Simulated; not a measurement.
**Cs_Zn (+1) in a 54-atom cell of ZnS (F-43m)**

Aim: the structure, spin and electronic states of Cs_Zn in ZnS (F-43m) with charge +1. The model is a cell of 54 host atoms with 1 Zn taken out and 1 Cs put in.

Program: an electronic-structure code. Level of theory: plane-wave PAW DFT, r2SCAN; relaxation and single points of a defect supercell at fixed charge in a uniform background. Results are calculated unless marked as measured.

### Step 1. The starting structure

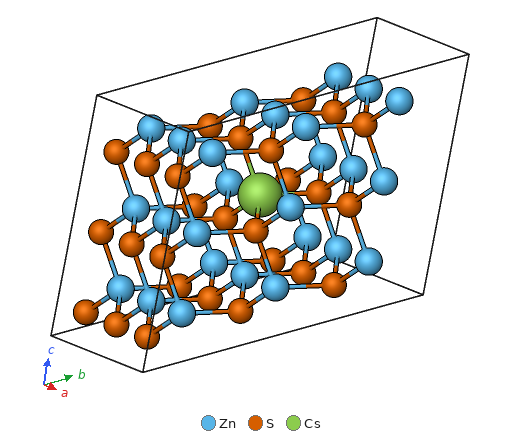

Start, viewed slightly off an axis; zinc blue, sulfur orange, caesium green.

The cell holds 54 atoms: 26 Zn, 27 S and 1 Cs. Its edges and angles: a = 11.435 Å, b = 11.435 Å, c = 11.435 Å, α = 60.0°, β = 60.0°, γ = 60.0°. It derives from ZnS (space group F-43m). Nearest the centre at fractional (0.667, 0.333, 0.667): Cs47 at 0.00 Å, S22 at 2.33 Å, S40 at 2.33 Å, S24 at 2.33 Å, S28 at 2.33 Å, Zn43 at 3.81 Å, Zn35 at 3.81 Å, Zn11 at 3.81 Å. The cell carries charge +1.

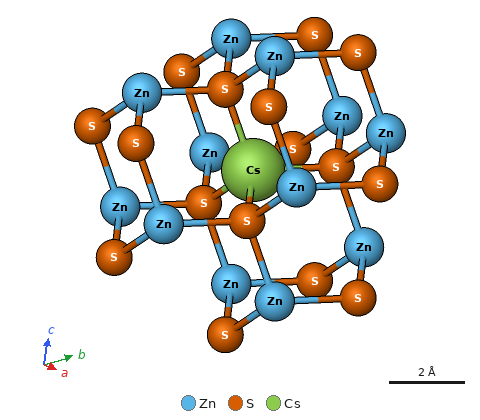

The atoms within 5 Å of the centre.

Screening for the image-charge correction: ε∞ = 6.09, ε0 = 9.21, computed on the host (DFPT, PBEsol, on the r2SCAN cell), and a cell off the functional's own equilibrium shifts the ionic part.

The cell's shortest repeat is 11.4 Å.

### Step 2. Relaxation, r2SCAN

Each atom starts 0.05 Å or so off its site in a random direction: a symmetric start keeps its symmetry, and would miss off-centre moves and Jahn–Teller distortions. Forces are taken at one point at (¼, ¼, ¼). The cell holds 1 electron fewer than the neutral one, with a uniform background that keeps it neutral on the whole.

File qp1.relax/input.yaml:

```yaml
crystal:
  lattice:
    - [0.0, 8.08548368, 8.08548368]
    - [8.08548368, 0.0, 8.08548368]
    - [8.08548368, 8.08548368, 0.0]
  atoms:
    - { symbol: Zn, position: [0.0, 0.0, 0.0] }
    - { symbol: S, position: [0.25, 0.25, 0.25] }
    - { symbol: Zn, position: [0.0, 0.0, 0.33333333] }
    - { symbol: S, position: [0.25, 0.25, 0.58333333] }
    - { symbol: Zn, position: [0.0, 0.0, 0.66666667] }
    - { symbol: S, position: [0.25, 0.25, 0.91666667] }
    - { symbol: Zn, position: [0.0, 0.33333333, 0.0] }
    - { symbol: S, position: [0.25, 0.58333333, 0.25] }
    - { symbol: Zn, position: [0.0, 0.33333333, 0.33333333] }
    - { symbol: S, position: [0.25, 0.58333333, 0.58333333] }
    - { symbol: Zn, position: [0.0, 0.33333333, 0.66666667] }
    - { symbol: S, position: [0.25, 0.58333333, 0.91666667] }
    - { symbol: Zn, position: [0.0, 0.66666667, 0.0] }
    - { symbol: S, position: [0.25, 0.91666667, 0.25] }
    - { symbol: Zn, position: [0.0, 0.66666667, 0.33333333] }
    - { symbol: S, position: [0.25, 0.91666667, 0.58333333] }
    - { symbol: Zn, position: [0.0, 0.66666667, 0.66666667] }
    - { symbol: S, position: [0.25, 0.91666667, 0.91666667] }
    - { symbol: Zn, position: [0.33333333, 0.0, 0.0] }
    - { symbol: S, position: [0.58333333, 0.25, 0.25] }
    - { symbol: Zn, position: [0.33333333, 0.0, 0.33333333] }
    - { symbol: S, position: [0.58333333, 0.25, 0.58333333] }
    - { symbol: Zn, position: [0.33333333, 0.0, 0.66666667] }
    - { symbol: S, position: [0.58333333, 0.25, 0.91666667] }
    - { symbol: Zn, position: [0.33333333, 0.33333333, 0.0] }
    - { symbol: S, position: [0.58333333, 0.58333333, 0.25] }
    - { symbol: Zn, position: [0.33333333, 0.33333333, 0.33333333] }
    - { symbol: S, position: [0.58333333, 0.58333333, 0.58333333] }
    - { symbol: Zn, position: [0.33333333, 0.33333333, 0.66666667] }
    - { symbol: S, position: [0.58333333, 0.58333333, 0.91666667] }
    - { symbol: Zn, position: [0.33333333, 0.66666667, 0.0] }
    - { symbol: S, position: [0.58333333, 0.91666667, 0.25] }
    - { symbol: Zn, position: [0.33333333, 0.66666667, 0.33333333] }
    - { symbol: S, position: [0.58333333, 0.91666667, 0.58333333] }
    - { symbol: Zn, position: [0.33333333, 0.66666667, 0.66666667] }
    - { symbol: S, position: [0.58333333, 0.91666667, 0.91666667] }
    - { symbol: Zn, position: [0.66666667, 0.0, 0.0] }
    - { symbol: S, position: [0.91666667, 0.25, 0.25] }
    - { symbol: Zn, position: [0.66666667, 0.0, 0.33333333] }
    - { symbol: S, position: [0.91666667, 0.25, 0.58333333] }
    - { symbol: Zn, position: [0.66666667, 0.0, 0.66666667] }
    - { symbol: S, position: [0.91666667, 0.25, 0.91666667] }
    - { symbol: Zn, position: [0.66666667, 0.33333333, 0.0] }
    - { symbol: S, position: [0.91666667, 0.58333333, 0.25] }
    - { symbol: Zn, position: [0.66666667, 0.33333333, 0.33333333] }
    - { symbol: S, position: [0.91666667, 0.58333333, 0.58333333] }
    - { symbol: Cs, position: [0.66666667, 0.33333333, 0.66666667] }
    - { symbol: S, position: [0.91666667, 0.58333333, 0.91666667] }
    - { symbol: Zn, position: [0.66666667, 0.66666667, 0.0] }
    - { symbol: S, position: [0.91666667, 0.91666667, 0.25] }
    - { symbol: Zn, position: [0.66666667, 0.66666667, 0.33333333] }
    - { symbol: S, position: [0.91666667, 0.91666667, 0.58333333] }
    - { symbol: Zn, position: [0.66666667, 0.66666667, 0.66666667] }
    - { symbol: S, position: [0.91666667, 0.91666667, 0.91666667] }
  host:
    repeats: [3, 3, 3]
    atoms:
      - { symbol: Zn, position: [0.0, 0.0, 0.0] }
      - { symbol: S, position: [0.75, 0.75, 0.75] }
total_charge: 1
basis:
  ecutwfc: 500
  xc_grid: 2
hamiltonian:
  xc: r2scan
  pseudopotentials: { kind: paw, paw: { folder: soft_1 } }
kpoints:
  mp_grid: { grid: [1, 1, 1], shift: [0.25, 0.25, 0.25] }
scf:
  occupations: { method: fixed }
  max_iter: 80
output:
  forces: true
  charged_corrections:
    epsilon: 6.09
    static_epsilon: 9.21
    defect_position: [0.666667, 0.333333, 0.666667]
relax:
  f_tol: 0.02
  max_steps: 80
  random_displacement: { amplitude: 0.05, seed: 6600 }
checkpoint:
  write: "../qp1.relax.run"
  compress: false
  write_wavefunctions: true
  write_every: 100000
```

Run with:

```sh
$ dft run input.yaml --threads 4 --pin off --max-ram 15073MiB --backend cpu --events-out ev --progress --plain --runs-dir out
```

Numbers of over 12 decimals in the logs are rounded to 6 here.

The program printed:

```text
[... repeated set-up lines and file paths are left out, and long positions are rounded to six places ...]
Engine: dft, aarch64-unknown-linux-gnu
Pseudopotentials: kind: paw
Pseudopotential: Zn, paw, valence charge 12, recommended cutoff 500 eV (meta_gga), soft_1/Zn.paw
Pseudopotential: S, paw, valence charge 6, recommended cutoff 500 eV (meta_gga), soft_1/S.paw
Pseudopotential: Cs, paw, valence charge 9, recommended cutoff 500 eV (meta_gga), soft_1/Cs.paw
Functional definition: r2SCAN
  parameter k0 = 0.174
  parameter k1 = 0.065
  parameter a1 = 4.9479
  exchange = r2scan_x(k0 = k0, k1 = k1, a1 = a1)
  correlation = r2scan_c
Crystal: 54 atoms, lattice volume = 1057.178 Å³
Basis set: ecut = 500 eV, 26813 PW (Γ), exchange–correlation on 180×180×180 points (8 copies of the dense FFT grid, shifted against one another)
Bands: 295, of which v1, the nominal top of the filled ones, is band 241 counted from 1 (240 counted from 0)
Symmetry: 1 space group operations
k-points: 1
Non-local potential: Zn, projectors of the file, l = 0: 2, l = 1: 2, l = 2: 3, l = 3: 1
Non-local potential: S, projectors of the file, l = 0: 2, l = 1: 2, l = 2: 1
Non-local potential: Cs, projectors of the file, l = 0: 3, l = 1: 2, l = 2: 2, l = 3: 2
PAW form: soft (Blöchl's): semilocal exchange-correlation on the pseudo side does not see the compensation charge
PAW frozen core: Zn, regenerated for the run's functional (the file was generated under x = pbe(κ = 0.804, μ = 0.219515), c = pbe(β = 0.066725))
PAW frozen core: S, regenerated for the run's functional (the file was generated under x = pbe(κ = 0.804, μ = 0.219515), c = pbe(β = 0.066725))
PAW frozen core: Cs, regenerated for the run's functional (the file was generated under x = pbe(κ = 0.804, μ = 0.219515), c = pbe(β = 0.066725))
PAW one-centre angular grid: Zn, 590 points (default); XC on 160 Gauss nodes
PAW one-centre angular grid: S, 302 points (default); XC on 160 Gauss nodes
PAW one-centre angular grid: Cs, 302 points (default); XC on 160 Gauss nodes
Initial density: superposition of atomic densities (chi_scale 0.1, normalization cell, long waves kept (reshape's long-wave potential 0.07 eV rms))
Initial wavefunctions: pseudopotential atomic-orbital guess
Functional: x = r2scan, c = r2scan; τ floored in thin density (d = 2e-4 eV/Å³)
SCF iter   1: F=—  HF=-116660.776472 eV  |F-HF|=—  |Δ(HF+E_count)|=         —  Δρ=5.99e-2  dr2=3.55e1  dr2_τ=6.35e-1  ethr=3.10e-3  ⟨swp⟩=5.0  Hψ=1080  notcnv=0  defer=52
preconditioner: auto → Resta (q_TF=auto, 2.394 Å⁻¹)  ε∞=5.4  [insulator: Δε(μ)=0.047 eV  Ē_g=11.940 eV  n_scr=258 (ndim 8)  ℏωp=25.1 eV  f_vac=0.000  ε∞_Penn≈5.4]
SCF iter   2: F=—  HF=-116655.827409 eV  |F-HF|=—  |Δ(HF+E_count)|=    4.95e0  Δρ=2.08e-2  dr2=4.53e0  dr2_τ=1.87e-1  ethr=3.10e-3  ⟨swp⟩=3.0  Hψ=540  notcnv=0  defer=52
SCF iter   3: F=—  HF=-116655.670185 eV  |F-HF|=—  |Δ(HF+E_count)|=   1.57e-1  Δρ=1.37e-2  dr2=1.58e0  dr2_τ=2.25e-2  ethr=9.39e-4  ⟨swp⟩=3.0  Hψ=535  notcnv=0  defer=52
SCF iter   4: F=—  HF=-116655.792112 eV  |F-HF|=—  |Δ(HF+E_count)|=   1.22e-1  Δρ=8.66e-3  dr2=8.32e-1  dr2_τ=2.61e-2  ethr=3.28e-4  ⟨swp⟩=3.0  Hψ=489  notcnv=0  defer=52
SCF iter   5: F=—  HF=-116655.759665 eV  |F-HF|=—  |Δ(HF+E_count)|=   3.24e-2  Δρ=5.77e-3  dr2=5.35e-1  dr2_τ=1.74e-2  ethr=1.73e-4  ⟨swp⟩=3.0  Hψ=566  notcnv=0  defer=52
SCF iter   6: F=—  HF=-116655.749266 eV  |F-HF|=—  |Δ(HF+E_count)|=   1.04e-2  Δρ=2.68e-3  dr2=1.31e-1  dr2_τ=6.26e-3  ethr=1.11e-4  ⟨swp⟩=3.0  Hψ=487  notcnv=0  defer=52
SCF iter   7: F=—  HF=-116655.734253 eV  |F-HF|=—  |Δ(HF+E_count)|=   1.50e-2  Δρ=1.43e-3  dr2=3.36e-2  dr2_τ=4.87e-4  ethr=2.71e-5  ⟨swp⟩=3.0  Hψ=488  notcnv=0  defer=52
SCF iter   8: F=—  HF=-116655.732839 eV  |F-HF|=—  |Δ(HF+E_count)|=   1.41e-3  Δρ=8.07e-4  dr2=8.91e-3  dr2_τ=2.38e-4  ethr=6.97e-6  ⟨swp⟩=3.0  Hψ=489  notcnv=0  defer=52
SCF iter   9: F=—  HF=-116655.732982 eV  |F-HF|=—  |Δ(HF+E_count)|=   1.43e-4  Δρ=5.56e-4  dr2=5.02e-3  dr2_τ=1.28e-4  ethr=1.85e-6  ⟨swp⟩=2.0  Hψ=508  notcnv=0  defer=52
SCF iter  10: F=—  HF=-116655.733064 eV  |F-HF|=—  |Δ(HF+E_count)|=   8.20e-5  Δρ=6.41e-4  dr2=7.28e-3  dr2_τ=1.54e-4  ethr=1.04e-6  ⟨swp⟩=2.0  Hψ=457  notcnv=0  defer=52
SCF iter  11: F=—  HF=-116655.732889 eV  |F-HF|=—  |Δ(HF+E_count)|=   1.75e-4  Δρ=1.55e-4  dr2=2.78e-4  dr2_τ=3.12e-5  ethr=1.04e-6  ⟨swp⟩=1.0  Hψ=245  notcnv=0  defer=52
SCF iter  12: F=—  HF=-116655.732906 eV  |F-HF|=—  |Δ(HF+E_count)|=   1.64e-5  Δρ=2.71e-4  dr2=1.20e-3  dr2_τ=1.71e-5  ethr=5.77e-8  ⟨swp⟩=2.0  Hψ=458  notcnv=0  defer=52
SCF iter  13: F=—  HF=-116655.732878 eV  |F-HF|=—  |Δ(HF+E_count)|=   2.77e-5  Δρ=9.05e-5  dr2=1.33e-4  dr2_τ=7.45e-7  ethr=5.77e-8  ⟨swp⟩=1.0  Hψ=245  notcnv=0  defer=52
SCF iter  14: F=-116655.732871 eV  HF=-116655.732877 eV  |F-HF|=5.69e-6  |Δ(HF+E_count)|=   1.08e-6  Δρ=2.19e-5  dr2=8.01e-6  dr2_τ=5.21e-7  ethr=2.07e-9  ⟨swp⟩=4.0  Hψ=1236  notcnv=0
SCF 1 converged in 14 iterations: F = -116655.732871 eV  dr2 = 8.01e-6
  greatest PAW one-centre occupation: 0.984 electrons in one spin orbital (limit 2), on the Zn atom at site 48 (counted from 0), in its partial waves of l = 2
relax step   1: F+E_penalty+E_count = -116655.73287111 eV  Δ(F+E_penalty+E_count) = +0.000e0 eV  max|allowed force component| = 4.247e0 eV/Å  Δτ_max = 0.0000 Å  (14 SCF iters, dr2 threshold 1.00e-5 eV, accepted)
[... the SCF cycles and remarks between the steps are left out from here to the last step ...]
relax step   2: F+E_penalty+E_count = -116659.74103402 eV  Δ(F+E_penalty+E_count) = -4.008e0 eV  max|allowed force component| = 3.094e0 eV/Å  Δτ_max = 0.1949 Å  (6 SCF iters, dr2 threshold 1.00e-4 eV, accepted)
relax step   3: F+E_penalty+E_count = -116661.75712247 eV  Δ(F+E_penalty+E_count) = -2.016e0 eV  max|allowed force component| = 2.088e0 eV/Å  Δτ_max = 0.1948 Å  (7 SCF iters, dr2 threshold 1.00e-4 eV, accepted)
relax step   4: F+E_penalty+E_count = -116662.81782250 eV  Δ(F+E_penalty+E_count) = -1.061e0 eV  max|allowed force component| = 1.059e0 eV/Å  Δτ_max = 0.1996 Å  (7 SCF iters, dr2 threshold 1.00e-4 eV, accepted)
relax step   5: F+E_penalty+E_count = -116663.25733023 eV  Δ(F+E_penalty+E_count) = -4.395e-1 eV  max|allowed force component| = 3.357e-1 eV/Å  Δτ_max = 0.1968 Å  (7 SCF iters, dr2 threshold 1.00e-4 eV, accepted)
relax step   6: F+E_penalty+E_count = -116663.43154382 eV  Δ(F+E_penalty+E_count) = -1.742e-1 eV  max|allowed force component| = 1.942e-1 eV/Å  Δτ_max = 0.2000 Å  (8 SCF iters, dr2 threshold 1.13e-5 eV, accepted)
[...]
relax step  11: F+E_penalty+E_count = -116664.32901004 eV  Δ(F+E_penalty+E_count) = -1.568e-1 eV  max|allowed force component| = 2.831e-1 eV/Å  Δτ_max = 0.1668 Å  (6 SCF iters, dr2 threshold 1.00e-4 eV, accepted)
relax step  12: F+E_penalty+E_count = -116664.41566231 eV  Δ(F+E_penalty+E_count) = -8.665e-2 eV  max|allowed force component| = 3.042e-1 eV/Å  Δτ_max = 0.1861 Å  (6 SCF iters, dr2 threshold 4.75e-5 eV, accepted)
relax step  13: F+E_penalty+E_count = -116664.47206891 eV  Δ(F+E_penalty+E_count) = -5.641e-2 eV  max|allowed force component| = 1.168e-1 eV/Å  Δτ_max = 0.1005 Å  (6 SCF iters, dr2 threshold 5.49e-5 eV, accepted)
relax step  14: F+E_penalty+E_count = -116664.48041064 eV  Δ(F+E_penalty+E_count) = -8.342e-3 eV  max|allowed force component| = 1.775e-1 eV/Å  Δτ_max = 0.1193 Å  (8 SCF iters, dr2 threshold 2.01e-6 eV, accepted)
relax step  15: F+E_penalty+E_count = -116664.50057473 eV  Δ(F+E_penalty+E_count) = -2.016e-2 eV  max|allowed force component| = 3.457e-2 eV/Å  Δτ_max = 0.0513 Å  (6 SCF iters, dr2 threshold 4.65e-6 eV, accepted)
relax step  16: F+E_penalty+E_count = -116664.49777236 eV  Δ(F+E_penalty+E_count) = +2.802e-3 eV  max|allowed force component| = 6.856e-2 eV/Å  Δτ_max = 0.0755 Å  (9 SCF iters, rejected (line search))
SCF iter   1: F=—  HF=-116664.455734 eV  |F-HF|=—  |Δ(HF+E_count)|=         —  Δρ=1.32e-3  dr2=1.31e-2  dr2_τ=4.42e-2  ethr=2.69e-5  ⟨swp⟩=7.0  Hψ=723  notcnv=0  defer=52
SCF iter   2: F=—  HF=-116664.500961 eV  |F-HF|=—  |Δ(HF+E_count)|=   4.52e-2  Δρ=6.66e-4  dr2=2.22e-3  dr2_τ=6.88e-5  ethr=2.71e-6  ⟨swp⟩=3.0  Hψ=641  notcnv=0  defer=52
SCF iter   3: F=—  HF=-116664.501354 eV  |F-HF|=—  |Δ(HF+E_count)|=   3.93e-4  Δρ=2.18e-4  dr2=2.89e-4  dr2_τ=8.61e-6  ethr=4.60e-7  ⟨swp⟩=2.0  Hψ=461  notcnv=0  defer=52
SCF iter   4: F=—  HF=-116664.501461 eV  |F-HF|=—  |Δ(HF+E_count)|=   1.06e-4  Δρ=7.46e-5  dr2=4.62e-5  dr2_τ=5.36e-7  ethr=5.99e-8  ⟨swp⟩=2.0  Hψ=488  notcnv=0  defer=52
SCF iter   5: F=—  HF=-116664.502091 eV  |F-HF|=—  |Δ(HF+E_count)|=   6.30e-4  Δρ=2.96e-5  dr2=1.32e-5  dr2_τ=1.66e-7  ethr=9.59e-9  ⟨swp⟩=2.0  Hψ=456  notcnv=0  defer=48
SCF iter   6: F=—  HF=-116664.502091 eV  |F-HF|=—  |Δ(HF+E_count)|=   2.39e-7  Δρ=7.74e-6  dr2=1.13e-6  dr2_τ=1.66e-8  ethr=2.75e-9  ⟨swp⟩=2.0  Hψ=487  notcnv=0  defer=48
SCF iter   7: F=-116664.502091 eV  HF=-116664.502091 eV  |F-HF|=2.16e-8  |Δ(HF+E_count)|=   1.01e-7  Δρ=2.24e-6  dr2=6.68e-8  dr2_τ=2.30e-9  ethr=2.07e-11  ⟨swp⟩=4.0  Hψ=1420  notcnv=0
SCF 17 converged in 7 iterations: F = -116664.502091 eV  dr2 = 6.68e-8
relax step  17: F+E_penalty+E_count = -116664.50209113 eV  Δ(F+E_penalty+E_count) = -1.516e-3 eV  max|allowed force component| = 9.029e-3 eV/Å  Δτ_max = 0.0251 Å  (7 SCF iters, accepted)
NSCF: frozen V_eff on 1 k-points
the band table was solved once a step of the walk had ended and its energy, with any forces and stress, was formed, with the checks that follow a solve (1309 applications of the Hamiltonian). They found nothing against the state; [...]
iter 1 solved again at ethr=1.38e-11 eV; its pass at ethr=3.10e-3 eV (dr2=6.66e-8 eV) is discarded
SCF iter   1: F=—  HF=-116664.502091 eV  |F-HF|=—  |Δ(HF+E_count)|=         —  Δρ=2.24e-6  dr2=6.67e-8  dr2_τ=2.30e-9  ethr=1.38e-11  ⟨swp⟩=1.0  Hψ=821  notcnv=0
SCF iter   2: F=-116664.502091 eV  HF=-116664.502091 eV  |F-HF|=4.07e-10  |Δ(HF+E_count)|=  6.98e-10  Δρ=1.30e-6  dr2=2.77e-8  dr2_τ=2.70e-10  ethr=1.38e-11  ⟨swp⟩=4.0  Hψ=976  notcnv=0
SCF 18 converged in 2 iterations: F = -116664.502091 eV  dr2 = 2.77e-8
NSCF: frozen V_eff on 1 k-points
the band table was solved once a step of the walk had ended and its energy, with any forces and stress, was formed, with the checks that follow a solve (911 applications of the Hamiltonian). They found nothing against the state; [...]
SCF converged after 2 iterations
Free energy (F): -116664.502091 eV
Harris-Foulkes:  -116664.502091 eV  (|F-HF|=4.07e-10)
Internal energy: -116664.502091 eV  (E = F + TS)
E sigma→0 (E₀):  -116664.502091 eV
Fermi energy:    5.888741 eV
--- Per-component energies (eV) ---
  E_band       = 22.205742
  E_kinetic    = 6810.667967
  E_local      = -59757.032170  (includes V_loc(G=0)·N_el)
  E_nonlocal   = 22431.242042
  E_hartree    = 22928.644789
  E_xc         = -4254.540931
  E_vxc        = -3890.564949  (∫ρ·V_xc dr)
  E_paw        = -71567.877254  (= ΣΔE_a)
  E_vpaw       = -11617.218643  (= ΣTr[D̂ρ^β])
  E_aug_tail   = 0.001885  (compensation charges beyond the density's cutoff)
  E_vtau       = 187.822171  (kinetic-family band-sum trace: ∫τ·v_τ [+ j·A + Jᵃ·Aᵃ] dr)
  E_ewald      = -33247.946561
  E_core_change = -7.661860  (= ΣΔE_core)
  E_smearing   = -0.000000  (= −TS)
  E_closure    = 0.000000  (closes the sum)
  E_deformation_potential = 12.283164  (in the stress; not in F)
  Σ components = -116664.502091   (vs F -116664.502091, Δ=0.00e0)
--- Forces (eV/Å), atoms counted from 1 ---
  atom   1  Zn     0.00123690    -0.00025986     0.00277465
  atom   2  S      0.00100763    -0.00349887    -0.00033292
  [... 8 atoms left out ...]
  atom  11  Zn     0.00007531    -0.00029125    -0.00041280
  [... 10 atoms left out ...]
  atom  22  S      0.00020285     0.00012740    -0.00470907
  [... 1 atom left out ...]
  atom  24  S      0.00029707    -0.00038086    -0.00303579
  atom  25  Zn     0.00142058    -0.00348851     0.00195230
  [... 2 atoms left out ...]
  atom  28  S      0.00612016    -0.00063022    -0.00731152
  [... 6 atoms left out ...]
  atom  35  Zn    -0.00310893     0.00188229     0.00840938
  [... 4 atoms left out ...]
  atom  40  S     -0.00842445     0.00236486     0.00651247
  [... 2 atoms left out ...]
  atom  43  Zn     0.00170717    -0.00126311     0.00126055
  [... 3 atoms left out ...]
  atom  47  Cs     0.00654336    -0.00523470     0.00308552
  [... 5 atoms left out ...]
  atom  53  Zn    -0.00183618    -0.00078171     0.00316864
  [... 1 atom left out ...]
  max |Σ_I F_I| component: 6.38e-4 eV/Å
--- Charged-cell corrections in eV (Makov–Payne, q = +1.000 e, ε = 9.210) ---
  F (periodic)     = -116664.502091  (uncorrected; the corrections below are reported, never added to it)
  E_corr1          = +0.221642  (monopole, q²α_M/2εL)
  F Makov-Payne    = -116664.280449  (F + E_corr1; no measured alignment; for a localised charge, not one spread in a band: unchecked)
  no potential alignment in this run, which stands beside a crystal: run the host's input off dft write-host-input, and read the two finished runs by dft place-levels (neither reads a slab, a wire or a sheet, whose cell leaves a vacuum)
--- Band table (eV) ---
  k-point 0: bands = ["-14.9662", "-9.3584", "-7.8122", "-7.4858", [... 287 left out ...] "12.9985", "13.0638", "13.1328", "13.2000"]
--- Relaxed structure (17 steps of the walk, 16 accepted, 0 SCFs on fresh bases) ---
  F+E_penalty+E_count = -116664.50209113 eV   max|allowed force component| = 9.029e-3 eV/Å
  atoms:
    - { symbol: Zn, position: [0.001253, -0.003561, 0.000156] }
    - { symbol: S, position: [0.260014, 0.254677, 0.240502] }
    [... 8 atoms left out ...]
    - { symbol: Zn, position: [0.017256, 0.315668, 0.672011] }
    [... 10 atoms left out ...]
    - { symbol: S, position: [0.583831, 0.247408, 0.586075] }
    [... 1 atom left out ...]
    - { symbol: S, position: [0.581939, 0.247655, 0.918424] }
    - { symbol: Zn, position: [0.340406, 0.325258, -0.003884] }
    [... 2 atoms left out ...]
    - { symbol: S, position: [0.490298, 0.709554, 0.567834] }
    [... 6 atoms left out ...]
    - { symbol: Zn, position: [0.292535, 0.638389, 0.700774] }
    [... 4 atoms left out ...]
    - { symbol: S, position: [1.017321, 0.184142, 0.566787] }
    [... 2 atoms left out ...]
    - { symbol: Zn, position: [0.663319, 0.327324, 7.06940617600238e-5] }
    [... 3 atoms left out ...]
    - { symbol: Cs, position: [0.714182, 0.415531, 0.603309] }
    [... 5 atoms left out ...]
    - { symbol: Zn, position: [0.654358, 0.694177, 0.676025] }
    [... 1 atom left out ...]
```

Elapsed: 8.8 min, on 4 threads of Arm Neoverse V1, shared host; peak memory 2.9 GiB; 34 min of CPU time.

[end of part 1 of 2]

[Logs are printed without paths, hosts, clocks, repeated set-up lines and the standing remarks that a program may print on its own settings, such as how far it seeks lower states.]

[Hosts, paths, dates, database ids (printed as entryN), source tags and the programs' standing remarks are cut or masked in the printed files.]

[A defect's name tells the site on which it was built; relaxed atoms can leave that site.]

[For some hosts the program warned that the k-mesh of the response run may be too coarse for force constants and the static dielectric constant; such warnings are not shown here.]
